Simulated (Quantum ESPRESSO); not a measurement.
# Electron–phonon coupling in Hf

Hafnium (Hf) in the hexagonal space group P6₃/mmc, with a = 3.199 Å and c = 5.059 Å. Computed with PBE in Quantum ESPRESSO: phonons by linear response on 3 × 3 × 2 wavevectors, at the computed lattice constants.

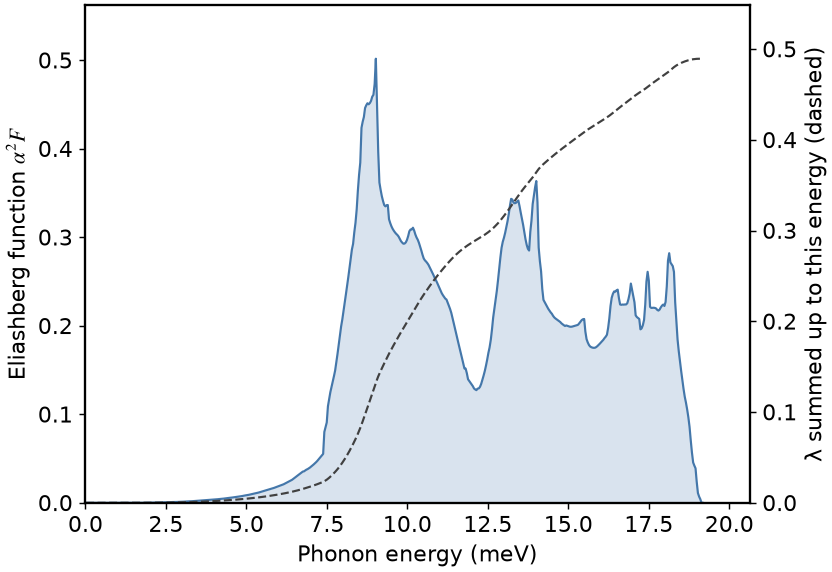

α²F counts the phonons at each energy, weighted by how strongly they scatter electrons at the Fermi level; λ is twice the integral of α²F(ω)/ω. The dashed line ends at λ = 0.49. Phonons under 10.8 meV supply half of it. The logarithmic mean of the phonon energies, weighted by the coupling, is 11.1 meV.

Spin–orbit coupling is left out; with Hf in the crystal it can change these values noticeably.

Wall times in the study that this comes from, which may hold more runs than are used here (PBE, Hf, 2 atoms, k-mesh 15×15×8, cutoff 50 Ry, q-mesh 3×3×2), on shared hosts:

| program | run | hardware | wall time |
| --- | --- | --- | --- |
| Quantum ESPRESSO's ph.x | phonons by linear response | 8 MPI ranks of Intel Xeon at 2.70GHz | 47 min |
| Quantum ESPRESSO's matdyn.x | phonon density of states, Eliashberg function | 1 thread of Intel Xeon at 2.70GHz | 22 s |

Each time is that of one step. Some steps read the files of earlier runs, which need not all be listed here.

[This study's Quantum ESPRESSO runs used version 7.5.]
